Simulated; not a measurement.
# MnO in P6_3mc, not its usual structure: exchange against the Hubbard U, a fit and a prediction

One exchange coupling of MnO in P6_3mc, not its usual structure was computed for several values of U. Fit a simple law to all rows but one, and predict the row left out.

Program: an electronic-structure code. Level of theory: PBEsol with U = 4 eV on Mn d; plane-wave spin-polarised DFT, collinear, default PAW files, exchange couplings from one run's states. Results are calculated unless marked as measured.

In doubt: warnings of the run leave room for a lower electronic state (in some of the runs), so energies may not be the lowest and differences between runs may mislead.

## Step 1: The starting structure

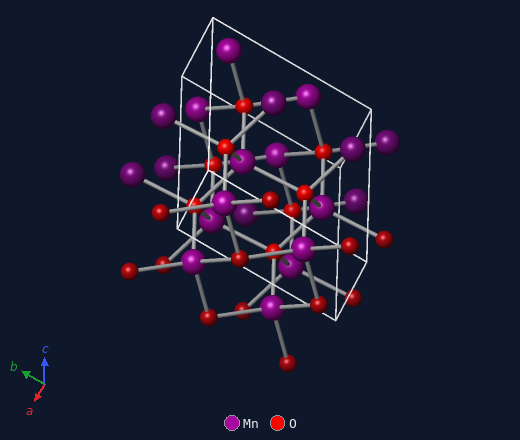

The starting structure, seen from a free direction (manganese purple, oxygen red). 2×1×1 cells are drawn. Some periodic images of atoms are drawn too.

## Step 2: The reference run

The input, input.yaml:

```yaml
crystal:
  lattice:
    - [3.3717, 0.0, 0.0]
    - [-3.3717, 5.8399557078, 0.0]
    - [0.0, 0.0, 5.3855]
  atoms:
    - { symbol: Mn, position: [0.3333333333, 0.3333333334, 0.01096], spin: 3.9 }
    - { symbol: Mn, position: [0.3333333333, 0.8333333333, 0.01096], spin: -3.9 }
    - { symbol: Mn, position: [0.6666666667, 0.1666666666, 0.51096], spin: -3.9 }
    - { symbol: Mn, position: [0.6666666667, 0.6666666666, 0.51096], spin: 3.9 }
    - { symbol: O, position: [0.3333333333, 0.3333333334, 0.37547] }
    - { symbol: O, position: [0.3333333333, 0.8333333333, 0.37547] }
    - { symbol: O, position: [0.6666666667, 0.1666666666, 0.87547] }
    - { symbol: O, position: [0.6666666667, 0.6666666666, 0.87547] }
magnetization:
  spin_polarized: true
kpoints:
  mp_grid: { grid: [8, 4, 4] }
  band_path:
    path:
      - [0.0, 0.0, 0.0]
      - [-0.5, 0.5, 0.0]
      - [-0.5, 1.0, 0.0]
      - [0.0, 0.5, 0.0]
      - [0.0, 0.0, 0.0]
      - [0.0, 0.0, -0.5]
      - [-0.5, 0.5, -0.5]
    npoints: 11
hamiltonian:
  xc: pbesol
  hubbard:
    sites: [{ species: Mn, l: d, u_eff: 4.0, starting_ns: occupation_matrices }]
    projectors: ortho-atomic
scf:
  occupations: { method: fermi_dirac, width: 0.05 }
  lower_state_search: "off"
output:
  write_bands: true
  eigenstates:
    nscf_kmesh: { grid: [8, 4, 4] }
    top_band: c63
    exchange_couplings: { magnetic: [{ species: Mn }] }
checkpoint:
  read: ground.run
```

On the command line:

```bash
dft run input.yaml --threads 4 --pin off --max-ram 8192MiB --backend cpu --events-out ev --progress --plain --runs-dir out
```

Numbers of over 12 decimals in the logs are rounded to 6 here.

The log of the run:

```text
[...]
k-point 1 ↑: bands = [... 38 lower, 8.2761, 8.4667, 8.5757, 8.6695, 10.5122, 12.9314, 13.4935, 13.6633, ... 14 higher]
  k-point 2 ↑: bands = [... 38 lower, 8.4479, 8.4479, 8.6446, 8.6446, 11.9655, 11.9655, 13.4672, 13.4672, ... 14 higher]
  k-point 38 ↓: bands = [... 38 lower, 7.5281, 7.5281, 8.2499, 8.2499, 13.2088, 13.2088, 13.4657, 13.4657, ... 14 higher]
Occupation matrices written to <dir>
[key lines of the parts left out:]
SCF converged after 13 iterations
Magnetization: 0.0000 μB (42.0000 up, 42.0000 down)
Free energy (F): -17714.495556 eV
Fermi energy:    9.278889 eV
```

It took 5.7 min on 4 threads of Arm Neoverse V1, shared host; peak memory 1.6 GiB; 23 min of CPU time.

The state is antiferromagnetic, the couplings are taken by the formula for constrained moments, and E = −Σ J_ij e_i·e_j over ordered pairs of unit vectors. The series follows the Mn–Mn pairs at 3.32 Å that are the strongest in this run (other pairs at that distance have -8.98 to -8.98 meV and are not followed). The other runs read the same saved state with another U_eff and converge it again.

## Step 3: The series

| U (eV) | J (meV) | mean-field temperature (K) | largest moment (μB) | cheapest rotation on the mesh | gap |
| --- | --- | --- | --- | --- | --- |
| 0 | -19.48 | 559 | 3.64 | negative | open |
| 2.4 | ? | ? | ? | ? | ? |
| 4 | -9.558 | 286 | 3.89 | not negative | open |
| 5.6 | -7.255 | 222 | 3.94 | not negative | open |

The cheapest rotation is the lowest energy of a small turn of the moments; a negative one marks a state that is not the lowest by its couplings. Wanted: J at U = 2.4 eV.

## Step 4: The fit

As a first guess: antiferromagnetic exchange by virtual hops, direct or through an anion, goes as t²/(U + Δ) in its simplest form, with a hopping t and an offset Δ that U does not change. Then 1/|J| is a straight line in U: 1/|J| = a + b U.

| x = U | y = 1/\|J\| | x − x̄ | y − ȳ | fit |
| --- | --- | --- | --- | --- |
| 0 | 0.05133 | -3.20 | -0.0466 | 0.04981 |
| 4 | 0.1046 | 0.800 | 0.00669 | 0.1100 |
| 5.6 | 0.1378 | 2.4 | 0.0399 | 0.1340 |

With x̄ = 3.200 and ȳ = 0.09793, least squares gives b = Σ(x − x̄)(y − ȳ)/Σ(x − x̄)² = 0.01504 and a = ȳ − b x̄ = 0.04981. At x = 2.4 the line gives y = 0.08590, so J = -11.6 meV.

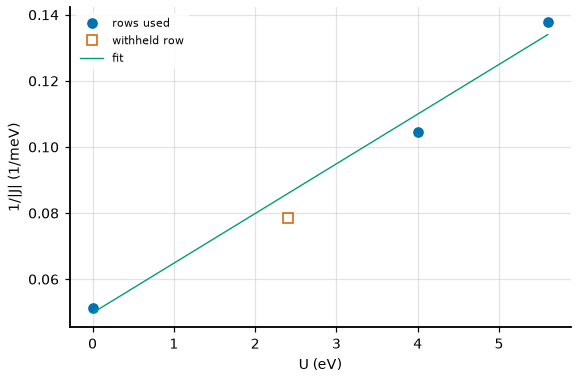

The straight-line fit, with the withheld run beside it.

## Step 5: Outcome

- J predicted by the fit: -11.6 meV
- J of the withheld run: -12.7 meV
- mean-field temperature of the withheld run: 372 K
- largest moment of the withheld run: 3.82 μB
- its cheapest rotation and gap: not negative, open

**Reading.** The fit predicts -11.6 meV, and the withheld run gave -12.7 meV: a miss of 8.5 %. The line holds the rows used within 5 % of J. No offset Δ is read from this fit. In 3 of the 4 runs the program gave no Tyablikov temperature (state not lowest, unstable interpolation and mean unsettled). Where the cheapest rotation is negative the state is not the lowest by its own couplings, or nearly so, and the mean-field temperature can be that of another order; the fit is made on J alone.

To bear in mind: Temperatures are mean-field values for classical spins, which lie above the model's own transition. Against total energies, these couplings put the other orders at 19 meV («antiferro q=(0,1/2,1/2) +−+−», self-consistent 19), 31 meV («antiferro +−», self-consistent 33), 40 meV («antiferro q=(0,1/2,0) +−+−», self-consistent 39), 88 meV («antiferro q=(0,0,1/2) +−+−», self-consistent 90) and 143 meV («ferro ++», self-consistent 146) a magnetic atom above «antiferro q=(0,1/2,0) +−−+» (free energies at a smearing of 0.05 eV; pairs out to 8.3 Å, the last 1 Å of which moves the sums by up to 0.12 meV; q in fractions of the reciprocal vectors of the smallest cell). The cell is a database entry; whether it is the phase that this substance takes at low temperature was not checked, so the results belong to this structure alone. The program's own search for lower states was off in the run that this rests on.

[Logs and program files are shortened in this print: banners, set-up blocks, solver, clock and traceback lines can be left out without a mark of their own.]

[Logs are printed without paths, hosts, clocks, repeated set-up lines and the standing remarks that a program may print on its own settings, such as how far it seeks lower states.]

[Hosts, paths, dates, database ids (printed as entryN), source tags and the programs' standing remarks are cut or masked in the printed files.]

[Where a cell is said to come from a database of computed structures, the database is the Materials Project.]
